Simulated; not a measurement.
**CH8Al2Si: one molecule under many settings**

How do the results and run time of CH8Al2Si respond when the settings are drawn wide?

Computed with an electronic-structure code, Gaussian basis. Level: the settings change from run to run.

### 1 The geometry

An earlier PBE0-D4 in a triple-zeta def2 set relaxation fixed the geometry.

SMILES `C[SiH2][AlH][AlH2]`, 12 atoms, charge 0, spin multiplicity 1.

Atoms are counted from 1 here; the program's logs count them from 0.

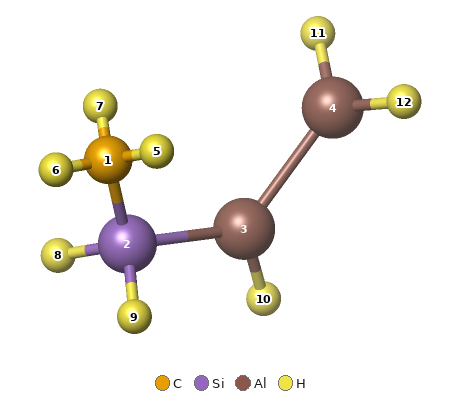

The structure; carbon amber, silicon purple, aluminium brown, hydrogen yellow; atoms are numbered from 1 in the order of the file.

### 2 r2SCANh/pcseg-2

This run has atoms shaken by 0.03 Å, the search for lower states set to off.

File in.yaml:

```yaml
crystal:
  periodic: [false, false, false]
  atoms:
    - {symbol: C, position_ang: [-0.975548, 1.768940, -0.219948]}
    - {symbol: Si, position_ang: [0.255734, 1.123531, 1.041307]}
    - {symbol: Al, position_ang: [1.100903, -1.140915, 0.672727]}
    - {symbol: Al, position_ang: [0.228594, -2.624003, -1.275433]}
    - {symbol: H, position_ang: [-0.568600, 1.725945, -1.259280]}
    - {symbol: H, position_ang: [-1.312615, 2.790245, 0.033830]}
    - {symbol: H, position_ang: [-1.825845, 1.125210, -0.246674]}
    - {symbol: H, position_ang: [-0.290810, 1.260392, 2.408092]}
    - {symbol: H, position_ang: [1.421056, 2.063501, 1.063437]}
    - {symbol: H, position_ang: [2.089299, -1.733281, 1.730998]}
    - {symbol: H, position_ang: [-1.051034, -3.605751, -1.184139]}
    - {symbol: H, position_ang: [1.009949, -2.654633, -2.722404]}
basis:
  gaussian: {orbitals: pcseg-2}
hamiltonian: {xc: {name: r2SCANh}}
scf: {lower_state_search: off}
output: {forces: true}
```

Command:

```console
$ dft run in.yaml --threads 4 --pin off --events-out ev --progress --plain --max-ram 10444MiB
```

Output, shortened:

```text
Functional definition: r2SCANh
  name "r2SCANh"
  cite "Bursch, Neugebauer, Ehlert & Grimme, J. Chem. Phys. 156, 134105 (2022) doi:10.1063/5.0086040"
  cite "Furness, Kaplan, Ning, Perdew & Sun, J. Phys. Chem. Lett. 11, 8208 (2020) doi:10.1021/acs.jpclett.0c02405"
  cite "Furness, Kaplan, Ning, Perdew & Sun, J. Phys. Chem. Lett. 11, 9248 (2020) doi:10.1021/acs.jpclett.0c03077"
  parent r2scan
[...]
1354 factors; their error is unknown
[...]
mean field -22235.98938735 eV, -817.1575378901 hartree, gradient 9.3e-6 eV, S^2 0.000000; 0 other end points of the search recorded, 0 dependent functions left out
[...]
reference -22235.98940944 eV, -817.1575387021 hartree; 27, 27 occupied and 217, 217 virtual orbitals, 1354 factors
Total energy: -22235.98940944 eV, -817.1575387021 hartree
Atom 0 at    -0.975548     1.768940    -0.219948 Å, force     0.538580     0.460597    -0.660908 eV/Å
Atom 1 at     0.255734     1.123531     1.041307 Å, force     0.449628     0.419608    -0.094405 eV/Å
Atom 2 at     1.100903    -1.140915     0.672727 Å, force    -0.446212    -0.112489    -0.267310 eV/Å
Atom 3 at     0.228594    -2.624003    -1.275433 Å, force     0.217953    -0.254416    -0.525230 eV/Å
Atom 4 at    -0.568600     1.725945    -1.259280 Å, force    -0.139142     0.323190     0.841550 eV/Å
Atom 5 at    -1.312615     2.790245     0.033830 Å, force     0.214005    -0.477528    -0.294398 eV/Å
Atom 6 at    -1.825845     1.125210    -0.246674 Å, force    -0.811775    -0.401457     0.112740 eV/Å
Atom 7 at    -0.290810     1.260392     2.408092 Å, force    -0.222388    -0.072140     0.188801 eV/Å
Atom 8 at     1.421056     2.063501     1.063437 Å, force     0.018736    -0.067506    -0.053642 eV/Å
Atom 9 at     2.089299    -1.733281     1.730998 Å, force     0.282802    -0.090775     0.220076 eV/Å
Atom 10 at    -1.051034    -3.605751    -1.184139 Å, force     0.214821     0.237399     0.018529 eV/Å
Atom 11 at     1.009949    -2.654633    -2.722404 Å, force    -0.317008     0.035516     0.514198 eV/Å
Dipole moment:    -0.079073     0.074838    -0.031587 e Å
Checks for a lower state left out: stability, starts, cluster_reference, orbital_swaps, neighbouring_geometries, increment
```

It took 2.5 s on 4 threads of INTEL XEON PLATINUM 8581C at 2.10GHz, shared host; peak memory 0.64 GiB.

Largest force 0.969 eV/Å, dipole 0.54 D.

### 3 B97M-V/def2-mTZVP

Set apart from the defaults: charge -1, multiplicity 2.

File in.yaml:

```yaml
crystal:
  periodic: [false, false, false]
  atoms:
    - {symbol: C, position_ang: [-0.971819, 1.738775, -0.229197]}
    - {symbol: Si, position_ang: [0.272711, 1.129195, 1.048768]}
    - {symbol: Al, position_ang: [1.061113, -1.178137, 0.675645]}
    - {symbol: Al, position_ang: [0.245149, -2.648908, -1.290988]}
    - {symbol: H, position_ang: [-0.539717, 1.720557, -1.232645]}
    - {symbol: H, position_ang: [-1.284717, 2.763052, -0.014788]}
    - {symbol: H, position_ang: [-1.863713, 1.107468, -0.235315]}
    - {symbol: H, position_ang: [-0.342840, 1.226868, 2.408923]}
    - {symbol: H, position_ang: [1.446273, 2.057103, 1.062585]}
    - {symbol: H, position_ang: [2.125629, -1.746649, 1.724302]}
    - {symbol: H, position_ang: [-1.040582, -3.587784, -1.169151]}
    - {symbol: H, position_ang: [0.969312, -2.636741, -2.714038]}
basis:
  gaussian: {orbitals: def2-mTZVP}
total_charge: -1
magnetization: {spin_polarized: true, initial_magnetization: 1}
hamiltonian: {xc: {name: B97M-V}}
output: {forces: true}
```

Same command.

Output, shortened:

```text
Functional definition: B97M-V
  name "B97M-V"
  cite "Mardirossian & Head-Gordon, J. Chem. Phys. 142, 074111 (2015) doi:10.1063/1.4907719"
  cite "Becke, J. Chem. Phys. 107, 8554 (1997) doi:10.1063/1.475007"
  cite "Vydrov & Van Voorhis, J. Chem. Phys. 133, 244103 (2010) doi:10.1063/1.3521275"
  # Of w^i u^j: cxij and so on, Table III.
[...]
  gx(w, u) = cx00 + cx01*u + cx02*u^2 + (cx10 + cx11*u)*w
  gss(w, u) = css00 + css02*u^2 + css10*w + (css32*w^3 + css42*w^4)*u^2
  gos(w, u) = cos00 + cos01*u + cos03*u^3 + cos10*w + cos32*w^3*u^2
[...]
      + integral(e_c_pw_mod_opposite_spin*gos(b97_w_opposite, b97_u_opposite)) + vv10(b, c)
1212 factors; their error is unknown
[...]
mean field -22234.42548982 eV, -817.1000657159 hartree, gradient 8.7e-6 eV, S^2 0.753115; 4 other end points of the search recorded, 0 dependent functions left out
[...]
Atom 2 at     1.061113    -1.178137     0.675645 Å, force    -0.364471    -0.074213    -0.536701 eV/Å
Atom 3 at     0.245149    -2.648908    -1.290988 Å, force     0.352898     0.676214     0.868349 eV/Å
Atom 4 at    -0.539717     1.720557    -1.232645 Å, force    -0.061174    -0.022372     0.103730 eV/Å
Atom 5 at    -1.284717     2.763052    -0.014788 Å, force    -0.082445    -0.005023    -0.129742 eV/Å
Atom 6 at    -1.863713     1.107468    -0.235315 Å, force     0.126676     0.048937    -0.024952 eV/Å
Atom 7 at    -0.342840     1.226868     2.408923 Å, force    -0.157039     0.331510     0.208589 eV/Å
Atom 8 at     1.446273     2.057103     1.062585 Å, force    -0.013223     0.590794     0.099856 eV/Å
Atom 9 at     2.125629    -1.746649     1.724302 Å, force     0.042541    -0.131041     0.413632 eV/Å
Atom 10 at    -1.040582    -3.587784    -1.169151 Å, force    -0.111026    -0.490546    -0.197239 eV/Å
Atom 11 at     0.969312    -2.636741    -2.714038 Å, force    -0.190409    -0.033971    -0.520615 eV/Å
Dipole moment:    -0.441186     0.832220    -0.068475 e Å
```

It took 9.5 s on 4 threads of INTEL XEON PLATINUM 8581C at 2.10GHz, shared host; peak memory 0.48 GiB.

Largest force 1.374 eV/Å, ⟨S²⟩ 0.753.

### 4 B97M-V/6-31++G**

Options: density fitting with def2-universal-jkfit.

Edit in.yaml of step 3 so:

```diff
@@ -16,5 +16,3 @@
 basis:
-  gaussian: {orbitals: def2-mTZVP}
-total_charge: -1
-magnetization: {spin_polarized: true, initial_magnetization: 1}
+  gaussian: {orbitals: "6-31++G**", fitting: {mean_field: def2-universal-jkfit}}
 hamiltonian: {xc: {name: B97M-V}}
```

Same command.

Output, shortened:

```text
Functional definition: B97M-V
  name "B97M-V"
  cite "Mardirossian & Head-Gordon, J. Chem. Phys. 142, 074111 (2015) doi:10.1063/1.4907719"
  cite "Becke, J. Chem. Phys. 107, 8554 (1997) doi:10.1063/1.475007"
  cite "Vydrov & Van Voorhis, J. Chem. Phys. 133, 244103 (2010) doi:10.1063/1.3521275"
  # Of w^i u^j: cxij and so on, Table III.
[...]
  gx(w, u) = cx00 + cx01*u + cx02*u^2 + (cx10 + cx11*u)*w
  gss(w, u) = css00 + css02*u^2 + css10*w + (css32*w^3 + css42*w^4)*u^2
  gos(w, u) = cos00 + cos01*u + cos03*u^3 + cos10*w + cos32*w^3*u^2
[...]
      + integral(e_c_pw_mod_opposite_spin*gos(b97_w_opposite, b97_u_opposite)) + vv10(b, c)
603 factors; integrals over basis functions are off by at most 3.7e-1 eV
[...]
mean field -22232.23656290 eV, -817.0196241355 hartree, gradient 7.7e-6 eV, S^2 0.000000; 0 other end points of the search recorded, 0 dependent functions left out
[...]
Atom 2 at     1.061113    -1.178137     0.675645 Å, force    -0.038665     0.020660    -0.038518 eV/Å
Atom 3 at     0.245149    -2.648908    -1.290988 Å, force     0.030821     0.016096     0.049468 eV/Å
Atom 4 at    -0.539717     1.720557    -1.232645 Å, force    -0.056847     0.018848     0.061599 eV/Å
Atom 5 at    -1.284717     2.763052    -0.014788 Å, force     0.000173    -0.072987    -0.045058 eV/Å
Atom 6 at    -1.863713     1.107468    -0.235315 Å, force     0.050056     0.068660    -0.018859 eV/Å
Atom 7 at    -0.342840     1.226868     2.408923 Å, force    -0.013478     0.014304     0.047969 eV/Å
Atom 8 at     1.446273     2.057103     1.062585 Å, force     0.034387     0.036074     0.011862 eV/Å
Atom 9 at     2.125629    -1.746649     1.724302 Å, force     0.004727    -0.005255     0.002870 eV/Å
Atom 10 at    -1.040582    -3.587784    -1.169151 Å, force     0.005729     0.006867    -0.009950 eV/Å
Atom 11 at     0.969312    -2.636741    -2.714038 Å, force    -0.012267    -0.002404     0.004975 eV/Å
Dipole moment:    -0.090947     0.080538    -0.071825 e Å
```

It took 2.8 s on 4 threads of INTEL XEON PLATINUM 8581C at 2.10GHz, shared host; peak memory 0.28 GiB.

Largest force 0.138 eV/Å, dipole 0.68 D.

### 5 PBE0/def2-mTZVPP

Set apart from the defaults: multiplicity 3, atoms shaken by 0.08 Å, D3(BJ) dispersion, the search for lower states set to off.

File in.yaml:

```yaml
crystal:
  periodic: [false, false, false]
  atoms:
    - {symbol: C, position_ang: [-1.087796, 1.743359, -0.206495]}
    - {symbol: Si, position_ang: [0.281005, 1.098413, 1.090841]}
    - {symbol: Al, position_ang: [1.066894, -1.220817, 0.708174]}
    - {symbol: Al, position_ang: [0.341899, -2.506410, -1.266713]}
    - {symbol: H, position_ang: [-0.602054, 1.715555, -1.331278]}
    - {symbol: H, position_ang: [-1.178392, 2.761694, -0.053839]}
    - {symbol: H, position_ang: [-1.841964, 1.095842, -0.358300]}
    - {symbol: H, position_ang: [-0.231964, 1.181175, 2.535646]}
    - {symbol: H, position_ang: [1.544462, 2.043477, 1.033002]}
    - {symbol: H, position_ang: [2.114584, -1.686532, 1.952238]}
    - {symbol: H, position_ang: [-1.123164, -3.606236, -1.162962]}
    - {symbol: H, position_ang: [0.945239, -2.624723, -2.681726]}
basis:
  gaussian: {orbitals: def2-mTZVPP}
magnetization: {spin_polarized: true, initial_magnetization: 2}
hamiltonian: {xc: {name: PBE0}, dispersion: d3bj}
scf: {lower_state_search: off}
output: {forces: true}
```

Same command.

Output, shortened:

```text
Functional definition: PBE0
  name "PBE0"
  cite "Adamo & Barone, J. Chem. Phys. 110, 6158 (1999) doi:10.1063/1.478522"
  cite "Perdew, Burke & Ernzerhof, Phys. Rev. Lett. 77, 3865 (1996) doi:10.1103/PhysRevLett.77.3865"
  parent pbe
[...]
1203 factors; integrals over basis functions are off by at most 1.4e-3 eV
[...]
mean field -22223.84009658 eV, -816.7110596893 hartree, gradient 6.9e-6 eV, S^2 2.010511; 0 other end points of the search recorded, 0 dependent functions left out
[...]
reference -22223.84014387 eV, -816.7110614275 hartree; 28, 26 occupied and 102, 104 virtual orbitals, 1203 factors
Total energy: -22224.06124295 eV, -816.7191866686 hartree
Atom 0 at    -1.087796     1.743359    -0.206495 Å, force     6.218466    -0.808362    -2.423325 eV/Å
Atom 1 at     0.281005     1.098413     1.090841 Å, force    -0.479930     1.667125    -0.767557 eV/Å
[...]
Atom 4 at    -0.602054     1.715555    -1.331278 Å, force    -0.593480     0.024126     2.702318 eV/Å
Atom 5 at    -1.178392     2.761694    -0.053839 Å, force    -1.165365     2.065471     0.595058 eV/Å
Atom 6 at    -1.841964     1.095842    -0.358300 Å, force    -3.354993    -1.721203     0.257955 eV/Å
Atom 7 at    -0.231964     1.181175     2.535646 Å, force     0.207804    -0.233427    -0.696887 eV/Å
Atom 8 at     1.544462     2.043477     1.033002 Å, force    -0.995181    -0.780224    -0.016127 eV/Å
Atom 9 at     2.114584    -1.686532     1.952238 Å, force    -0.690658     0.151445    -0.820733 eV/Å
Atom 10 at    -1.123164    -3.606236    -1.162962 Å, force     1.433368     1.061699     0.118603 eV/Å
Atom 11 at     0.945239    -2.624723    -2.681726 Å, force     0.453528     0.193942    -0.564247 eV/Å
Dipole moment:    -0.243302     0.358368    -0.314838 e Å
Checks for a lower state left out: stability, starts, cluster_reference, orbital_swaps, neighbouring_geometries, increment
```

Wall time 1.9 s (4 threads of INTEL XEON PLATINUM 8581C at 2.10GHz, shared host); peak memory 0.3 GiB.

Largest force 6.723 eV/Å, dipole 2.57 D, ⟨S²⟩ 2.011.

### 6 r2SCAN0/aug-cc-pVTZ

Options: atoms shaken by 0.15 Å, high accuracy.

File in.yaml:

```yaml
crystal:
  periodic: [false, false, false]
  atoms:
    - {symbol: C, position_ang: [-1.145117, 1.749693, -0.161174]}
    - {symbol: Si, position_ang: [0.251625, 1.160444, 0.811900]}
    - {symbol: Al, position_ang: [1.113178, -1.339624, 0.718445]}
    - {symbol: Al, position_ang: [0.145807, -2.732302, -1.168413]}
    - {symbol: H, position_ang: [-0.501699, 1.775845, -1.366503]}
    - {symbol: H, position_ang: [-1.172824, 2.873873, -0.162174]}
    - {symbol: H, position_ang: [-1.595011, 1.079352, -0.436716]}
    - {symbol: H, position_ang: [-0.502974, 1.172190, 2.475391]}
    - {symbol: H, position_ang: [1.484534, 1.948329, 1.122186]}
    - {symbol: H, position_ang: [2.295259, -1.606760, 1.756821]}
    - {symbol: H, position_ang: [-0.908038, -3.359290, -1.531190]}
    - {symbol: H, position_ang: [1.063280, -2.686062, -2.811755]}
basis:
  gaussian: {orbitals: aug-cc-pVTZ}
hamiltonian: {xc: {name: r2SCAN0}}
accuracy: high
output: {forces: true}
```

The command is unchanged.

Output, shortened:

```text
Functional definition: r2SCAN0
  name "r2SCAN0"
  cite "Bursch, Neugebauer, Ehlert & Grimme, J. Chem. Phys. 156, 134105 (2022) doi:10.1063/5.0086040"
  cite "Furness, Kaplan, Ning, Perdew & Sun, J. Phys. Chem. Lett. 11, 8208 (2020) doi:10.1021/acs.jpclett.0c02405"
  cite "Furness, Kaplan, Ning, Perdew & Sun, J. Phys. Chem. Lett. 11, 9248 (2020) doi:10.1021/acs.jpclett.0c03077"
  parent r2scan
[...]
5832 factors; integrals over basis functions are off by at most 3.6e-9 eV
[...]
mean field -22230.35857333 eV, -816.9506092916 hartree, gradient 2.1e-8 eV, S^2 0.000000; 0 other end points of the search recorded, 0 dependent functions left out
[...]
reference -22230.35857621 eV, -816.9506093975 hartree; 27, 27 occupied and 353, 353 virtual orbitals, 5832 factors
Total energy: -22230.35857621 eV, -816.9506093975 hartree
[...]
Atom 2 at     1.113178    -1.339624     0.718445 Å, force    -0.336646     1.220575     0.059936 eV/Å
Atom 3 at     0.145807    -2.732302    -1.168413 Å, force     7.379809     3.535666    -0.270785 eV/Å
Atom 4 at    -0.501699     1.775845    -1.366503 Å, force    -1.260025    -0.053319     3.050133 eV/Å
Atom 5 at    -1.172824     2.873873    -0.162174 Å, force    -1.662242    -1.589130     0.389688 eV/Å
Atom 6 at    -1.595011     1.079352    -0.436716 Å, force   -10.625918   -11.760194    -4.452621 eV/Å
Atom 7 at    -0.502974     1.172190     2.475391 Å, force     1.236830    -0.180065    -2.253674 eV/Å
Atom 8 at     1.484534     1.948329     1.122186 Å, force    -0.330845     0.375327    -0.488846 eV/Å
Atom 9 at     2.295259    -1.606760     1.756821 Å, force    -0.147304    -0.062570    -0.105364 eV/Å
Atom 10 at    -0.908038    -3.359290    -1.531190 Å, force    -6.721183    -3.840693    -1.636727 eV/Å
Atom 11 at     1.063280    -2.686062    -2.811755 Å, force    -0.650066     0.158915     1.859996 eV/Å
Dipole moment:    -0.159853     0.003906    -0.020632 e Å
```

Wall time 42 s (4 threads of INTEL XEON PLATINUM 8581C at 2.10GHz, shared host); peak memory 5.2 GiB.

Largest force 19.134 eV/Å, dipole 0.77 D.

### 7 r2SCAN0/x2c-TZVPPall

File in.yaml:

```yaml
crystal:
  periodic: [false, false, false]
  atoms:
    - {symbol: C, position_ang: [-0.971819, 1.738775, -0.229197]}
    - {symbol: Si, position_ang: [0.272711, 1.129195, 1.048768]}
    - {symbol: Al, position_ang: [1.061113, -1.178137, 0.675645]}
    - {symbol: Al, position_ang: [0.245149, -2.648908, -1.290988]}
    - {symbol: H, position_ang: [-0.539717, 1.720557, -1.232645]}
    - {symbol: H, position_ang: [-1.284717, 2.763052, -0.014788]}
    - {symbol: H, position_ang: [-1.863713, 1.107468, -0.235315]}
    - {symbol: H, position_ang: [-0.342840, 1.226868, 2.408923]}
    - {symbol: H, position_ang: [1.446273, 2.057103, 1.062585]}
    - {symbol: H, position_ang: [2.125629, -1.746649, 1.724302]}
    - {symbol: H, position_ang: [-1.040582, -3.587784, -1.169151]}
    - {symbol: H, position_ang: [0.969312, -2.636741, -2.714038]}
basis:
  gaussian: {orbitals: x2c-TZVPPall}
hamiltonian: {xc: {name: r2SCAN0}}
output: {forces: true}
```

The command is unchanged.

Output, shortened:

```text
Functional definition: r2SCAN0
  name "r2SCAN0"
  cite "Bursch, Neugebauer, Ehlert & Grimme, J. Chem. Phys. 156, 134105 (2022) doi:10.1063/5.0086040"
  cite "Furness, Kaplan, Ning, Perdew & Sun, J. Phys. Chem. Lett. 11, 8208 (2020) doi:10.1021/acs.jpclett.0c02405"
  cite "Furness, Kaplan, Ning, Perdew & Sun, J. Phys. Chem. Lett. 11, 9248 (2020) doi:10.1021/acs.jpclett.0c03077"
  parent r2scan
[...]
1526 factors; their error is unknown
[...]
mean field -22276.33884529 eV, -818.6403531195 hartree, gradient 4.7e-6 eV, S^2 0.000000; 0 other end points of the search recorded, 0 dependent functions left out
[...]
reference -22276.33886021 eV, -818.6403536679 hartree; 27, 27 occupied and 242, 242 virtual orbitals, 1526 factors
Total energy: -22276.33886021 eV, -818.6403536679 hartree
Relativity: scalar
[...]
Atom 2 at     1.061113    -1.178137     0.675645 Å, force     0.054375    -0.021063     0.057641 eV/Å
Atom 3 at     0.245149    -2.648908    -1.290988 Å, force    -0.028993    -0.059156    -0.074601 eV/Å
Atom 4 at    -0.539717     1.720557    -1.232645 Å, force    -0.078224     0.006318     0.164151 eV/Å
Atom 5 at    -1.284717     2.763052    -0.014788 Å, force     0.047547    -0.171684    -0.042756 eV/Å
Atom 6 at    -1.863713     1.107468    -0.235315 Å, force     0.145897     0.110459    -0.004596 eV/Å
Atom 7 at    -0.342840     1.226868     2.408923 Å, force     0.053228    -0.002409    -0.121505 eV/Å
Atom 8 at     1.446273     2.057103     1.062585 Å, force    -0.108258    -0.077822    -0.000080 eV/Å
Atom 9 at     2.125629    -1.746649     1.724302 Å, force    -0.073637     0.044204    -0.069502 eV/Å
Atom 10 at    -1.040582    -3.587784    -1.169151 Å, force     0.094446     0.065761    -0.016947 eV/Å
Atom 11 at     0.969312    -2.636741    -2.714038 Å, force    -0.058060    -0.006964     0.101267 eV/Å
Dipole moment:    -0.079291     0.057408    -0.070570 e Å
```

Run time: 3.9 s. Hardware: 4 threads of INTEL XEON PLATINUM 8581C at 2.10GHz, shared host; peak memory 0.85 GiB.

Largest force 0.183 eV/Å, dipole 0.58 D.

### 8 B2PLYP/cc-pVDZ

Set apart from the defaults: coordinates scaled by 1.05, the search for lower states set to full.

File in.yaml:

```yaml
crystal:
  periodic: [false, false, false]
  atoms:
    - {symbol: C, position_ang: [-1.020410, 1.825713, -0.240656]}
    - {symbol: Si, position_ang: [0.286346, 1.185655, 1.101206]}
    - {symbol: Al, position_ang: [1.114169, -1.237044, 0.709427]}
    - {symbol: Al, position_ang: [0.257406, -2.781354, -1.355537]}
    - {symbol: H, position_ang: [-0.566703, 1.806584, -1.294277]}
    - {symbol: H, position_ang: [-1.348953, 2.901205, -0.015527]}
    - {symbol: H, position_ang: [-1.956898, 1.162841, -0.247081]}
    - {symbol: H, position_ang: [-0.359982, 1.288212, 2.529369]}
    - {symbol: H, position_ang: [1.518587, 2.159958, 1.115714]}
    - {symbol: H, position_ang: [2.231911, -1.833982, 1.810517]}
    - {symbol: H, position_ang: [-1.092611, -3.767174, -1.227609]}
    - {symbol: H, position_ang: [1.017778, -2.768578, -2.849739]}
basis:
  gaussian: {orbitals: cc-pVDZ}
hamiltonian: {xc: {name: B2PLYP}}
scf: {lower_state_search: full}
```

Launched as before.

Output, shortened:

```text
Functional definition: B2PLYP
  name "B2PLYP"
  cite "Grimme, J. Chem. Phys. 124, 034108 (2006) doi:10.1063/1.2148954"
  cite "Becke, Phys. Rev. A 38, 3098 (1988) doi:10.1103/PhysRevA.38.3098"
  cite "Lee, Yang & Parr, Phys. Rev. B 37, 785 (1988) doi:10.1103/PhysRevB.37.785"
[...]
1019 factors; integrals over basis functions are off by at most 1.2e-3 eV
[...]
mean field -22222.24194544 eV, -816.6523287184 hartree, gradient 4.2e-6 eV, S^2 0.000000; 0 other end points of the search recorded, 0 dependent functions left out
16 core orbitals not correlated: weight in the atoms' cores, before any rotation towards them, 1.000 or more for the frozen orbitals, at most 0.000 for the correlated occupied ones
reference -22222.24217063 eV, -816.6523369941 hartree; 11, 11 occupied and 81, 81 virtual orbitals, 1019 factors
second order -12.87701581 eV of doubles, -0.00000000 eV of singles
Total energy: -22225.71896490 eV, -816.7801068268 hartree
```

Wall time 1.2 s (4 threads of INTEL XEON PLATINUM 8581C at 2.10GHz, shared host).

(Continued in part 2 of 2.)

Hardware for the timed runs behind this: 4 threads of Intel Xeon Platinum 8581C. The machines were shared with other jobs. The program was a development build.
